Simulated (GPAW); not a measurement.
Consider Ti3AlN (Pm-3m).

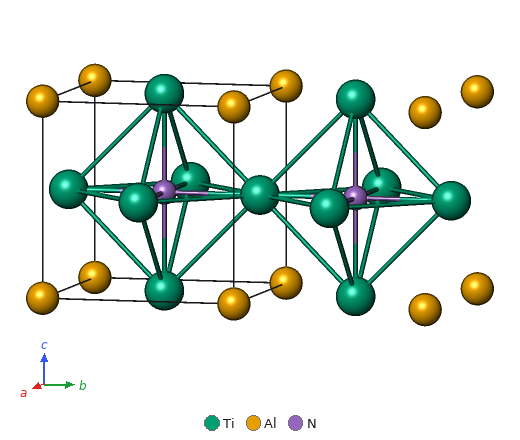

The structure (titanium teal, aluminium orange, nitrogen purple). 1×2×1 cells are drawn. Some periodic images of atoms are drawn too.

```
Ti Al N
1.0
     4.11701    0.00000    0.00000
     0.00000    4.11701    0.00000
     0.00000    0.00000    4.11701
Ti Al N
3 1 1
Direct
  0.00000 0.50000 0.50000
  0.50000 0.50000 0.00000
  0.50000 0.00000 0.50000
  0.00000 0.00000 0.00000
  0.50000 0.50000 0.50000
```

Absorber: atom 5, with 6 Ti at 2.06 Å (octahedral, site symmetry m-3m). Method: GPAW, LDA, excited-electron core hole (neutral cell), 20-atom cell with 7.1 Å between holes, 5×5×5 k points, dipole transitions, Gaussian full width 0.9 eV up to 4 eV, rising linearly to 3.5 eV at 25 eV.

Predict the near-edge structure at the N K edge.

Main maxima up to 24 eV above the zero (height): 0.3 eV (1.09), 2.5 eV (2.72), 4.9 eV (1.31), 7.2 eV (1.17), 12.9 eV (1.26) and 18.3 eV (0.86). A K edge sees empty p states; the first features are N p mixed into the empty d states of the Ti neighbours, and the broad ones above probably into the cations' higher empty bands. The total-energy difference is 401.76 eV. One term is added: -7.76 eV, since the hole is spin-paired here and a spin-polarised one costs that much less in the free atom (computed apart). The photon energy is then 394.00 eV. The functional leaves an error in such absolute values: in the free atom LDA prices this hole 3.5 eV below PBE (computed apart), and PBE is itself good to a few eV.

The N K spectrum (energy from the lowest empty level; intensity scaled to a mean of 1 over the first 20 eV):

| E (eV) | intensity |
| --- | --- |
| -2.0 | 0.00 |
| -0.5 | 0.21 |
| 1.0 | 0.79 |
| 2.5 | 2.72 |
| 4.0 | 1.25 |
| 5.5 | 1.12 |
| 7.0 | 1.17 |
| 8.5 | 0.79 |
| 10.0 | 0.41 |
| 11.5 | 0.80 |
| 13.0 | 1.26 |
| 14.5 | 0.76 |
| 16.0 | 0.52 |
| 17.5 | 0.77 |
| 19.0 | 0.80 |
| 20.5 | 0.51 |
| 22.0 | 0.39 |
| 23.5 | 0.49 |
| 25.0 | 0.61 |
| 26.5 | 0.65 |
| 28.0 | 0.68 |
| 29.5 | 0.72 |
| 31.0 | 0.84 |

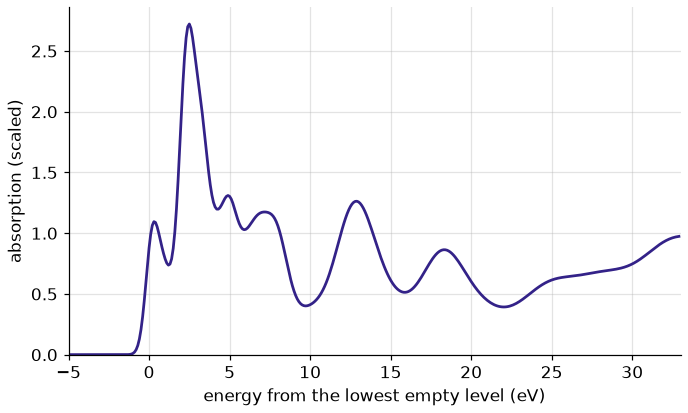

The N K edge.

The structure is a computed Materials Project entry and may be a hypothetical form.

Measured cost of the runs behind these results (GPAW, LDA, Ti3AlN, cutoff 500 eV), all on 4 MPI ranks of Arm Neoverse V2, shared host:

| run | atoms | k-mesh | spectrum's k-mesh | empty bands | core hole | wall time |
| --- | --- | --- | --- | --- | --- | --- |
| SCF | 5 | 6×6×6 | – | – | – | 12 s |
| core-level spectrum | 20 | 4×4×4 | 5×5×5 | 229 | XCH | 10 min |

[Banner, clock and machine lines of the logs are left out without a mark of their own.]

[Logs are printed without paths, hosts, clocks, repeated set-up lines and the standing remarks that a program may print on its own settings, such as how far it seeks lower states.]

[Hosts, paths, dates, database ids (printed as entryN), source tags and the programs' standing remarks are cut or masked in the printed files.]

[Lists of maxima count a maximum above −3 eV only where it reaches 4 % of the highest in the window and stands out from its surroundings by 2 % of it (1.5 % where it reaches 55 %); shoulders and weaker maxima are passed over, and of the rest the first, up to two pre-edge ones and the few strongest are named.]
